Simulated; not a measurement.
## Single-point calculation of Sr₅O₆

System: Sr₅O₆.
Method: RKS LC-wPBE/STO-3G.

The geometry comes from this level: PBE-D4/def2-SVP. Figures and captions count atoms from 1; the log counts them from 0 in places.

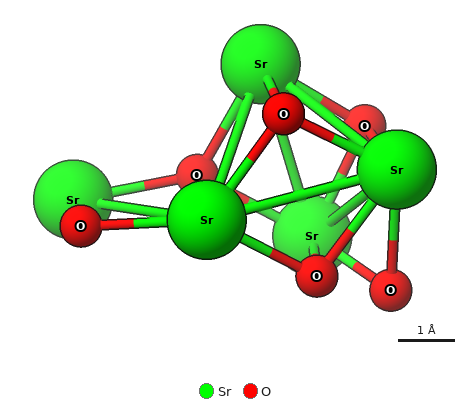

The structure as given in the input (ball-and-stick view, seen at a tilt). Sticks mark near contacts.

## Results in brief

```csv
quantity,value
outcome,converged
total energy,−438577.3991 eV
largest force (length of the vector),4.738 eV/Å
dipole moment,5.46 D
hardware,"4 threads of Arm Neoverse V1, 23 GiB of memory available, shared host"
wall time,6 s (CPU time 21 s)
peak memory,0.67 GiB
```

## Input
```yaml
crystal:
  periodic: [false, false, false]
  atoms:
    - {symbol: Sr, position_ang: [0.271260, -1.789496, -0.199988]}
    - {symbol: Sr, position_ang: [-1.968882, 0.605285, 1.087666]}
    - {symbol: Sr, position_ang: [1.268212, 0.604527, 2.260842]}
    - {symbol: Sr, position_ang: [-1.980538, -1.098474, -2.773260]}
    - {symbol: Sr, position_ang: [0.668562, 1.850119, -0.816891]}
    - {symbol: O, position_ang: [1.917096, -0.060402, -0.003383]}
    - {symbol: O, position_ang: [-1.144337, 0.262861, -1.139146]}
    - {symbol: O, position_ang: [-0.970288, -2.735128, -1.909674]}
    - {symbol: O, position_ang: [2.663270, 1.193776, 0.348280]}
    - {symbol: O, position_ang: [-0.244363, 2.080565, 1.276053]}
    - {symbol: O, position_ang: [-0.479992, -0.913622, 1.869491]}
basis:
  gaussian: {orbitals: STO-3G, final_grid: {core_spheres: 8, valence_spheres: 7, degree: 23}}
hamiltonian: {xc: {name: LC-wPBE}, pseudopotentials: {relativity: scalar}}
scf: {lower_state_search: off}
output: {forces: true}
```

Launched with:
```bash
dft run in.yaml --threads 4 --pin off --events-out ev --progress --plain --max-ram 6963MiB
```

## The program's output
```
Functional definition: LC-wPBE
  name "LC-wPBE"
  cite "Vydrov & Scuseria, J. Chem. Phys. 125, 234109 (2006) doi:10.1063/1.2409292"
  cite "Heyd & Scuseria, J. Chem. Phys. 120, 7274 (2004) doi:10.1063/1.1668634"
  cite "Ernzerhof & Perdew, J. Chem. Phys. 109, 3313 (1998) doi:10.1063/1.476928"
  cite "Perdew, Burke & Ernzerhof, Phys. Rev. Lett. 77, 3865 (1996) doi:10.1103/PhysRevLett.77.3865"
  parent pbe
  parameter omega = 0.4/bohr
  exchange = pbe_x_sr(omega) + exact_x_lr(omega)
  correlation = pbe_c
these checks for a lower state are left out or cut short: stability, starts, cluster_reference, orbital_swaps, neighbouring_geometries, increment
1562 factors; integrals over basis functions are off by at most 2.0e-4 eV
448 factors; integrals over basis functions are off by at most 3.1e-5 eV
mean field evaluation 1: about -438557.5116 eV, gradient 5.9e1 eV
mean field evaluation 2: about -438433.7529 eV, gradient 2.0e2 eV
mean field evaluation 4: about -438576.2248 eV, gradient 2.0e1 eV
mean field evaluation 8: about -438577.5679 eV, gradient 3.6e-1 eV
mean field evaluation 16: about -438577.3991 eV, gradient 5.8e-3 eV
mean field evaluation 32: about -438577.3991 eV, gradient 5.3e-6 eV
mean field -438577.39906131 eV, -16117.4221370649 hartree, gradient 5.3e-6 eV, S^2 0.000000; 0 other end points of the search recorded, 0 dependent functions left out
the calculation of the forces begins
reference -438577.39906132 eV, -16117.4221370651 hartree; 119, 119 occupied and 21, 21 virtual orbitals, 1562 factors
Total energy: -438577.39906132 eV, -16117.4221370651 hartree
Relativity: scalar
Atom 0 at     0.271260    -1.789496    -0.199988 Å, force     0.358095     1.490049     0.225404 eV/Å
Atom 1 at    -1.968882     0.605285     1.087666 Å, force    -2.105646     0.359148    -0.729446 eV/Å
Atom 2 at     1.268212     0.604527     2.260842 Å, force     0.807713     0.098515     0.144187 eV/Å
Atom 3 at    -1.980538    -1.098474    -2.773260 Å, force    -2.423863     2.842544    -2.465995 eV/Å
Atom 4 at     0.668562     1.850119    -0.816891 Å, force    -0.013060    -0.237363    -1.162221 eV/Å
Atom 5 at     1.917096    -0.060402    -0.003383 Å, force    -0.062912    -0.237388    -0.161079 eV/Å
Atom 6 at    -1.144337     0.262861    -1.139146 Å, force     1.025428     0.157617     0.790161 eV/Å
Atom 7 at    -0.970288    -2.735128    -1.909674 Å, force     1.322290    -4.528589     0.442433 eV/Å
Atom 8 at     2.663270     1.193776     0.348280 Å, force     0.791072    -0.078906     0.131597 eV/Å
Atom 9 at    -0.244363     2.080565     1.276053 Å, force    -0.157519     2.327419     1.174694 eV/Å
Atom 10 at    -0.479992    -0.913622     1.869491 Å, force     0.458401    -2.193044     1.610264 eV/Å
Dipole moment:    -0.943432     0.486713    -0.406752 e Å
Checks for a lower state left out: stability, starts, cluster_reference, orbital_swaps, neighbouring_geometries, increment
```

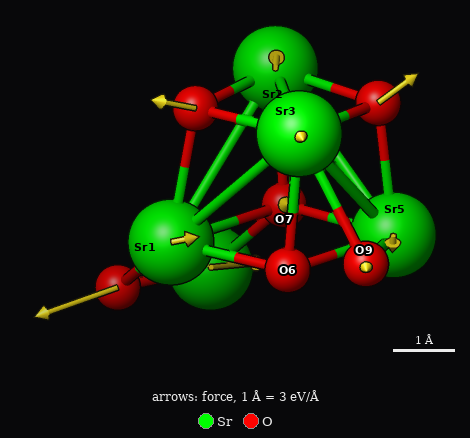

Forces on the atoms as yellow arrows (ball-and-stick view, seen at a tilt; atoms are numbered from 1 in the order of the input); the smallest are left out. The largest act on O8 (4.74 eV/Å); Sr4 (4.48 eV/Å); O11 (2.76 eV/Å); O10 (2.61 eV/Å), among others. The geometry is not a stationary point of this energy.

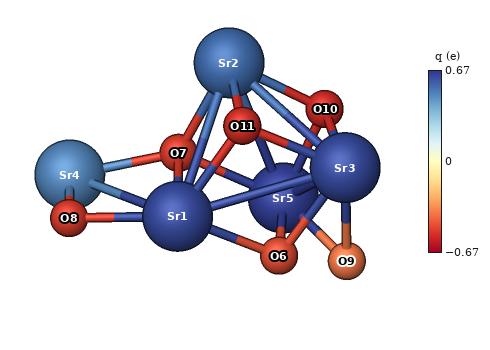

Mulliken charges, as the colour of each atom (ball-and-stick view, seen at a tilt; atoms are numbered from 1 in the order of the input; Mulliken charges depend strongly on the basis). By element: Sr +0.49 to +0.64 and O −0.54 to −0.38 e.
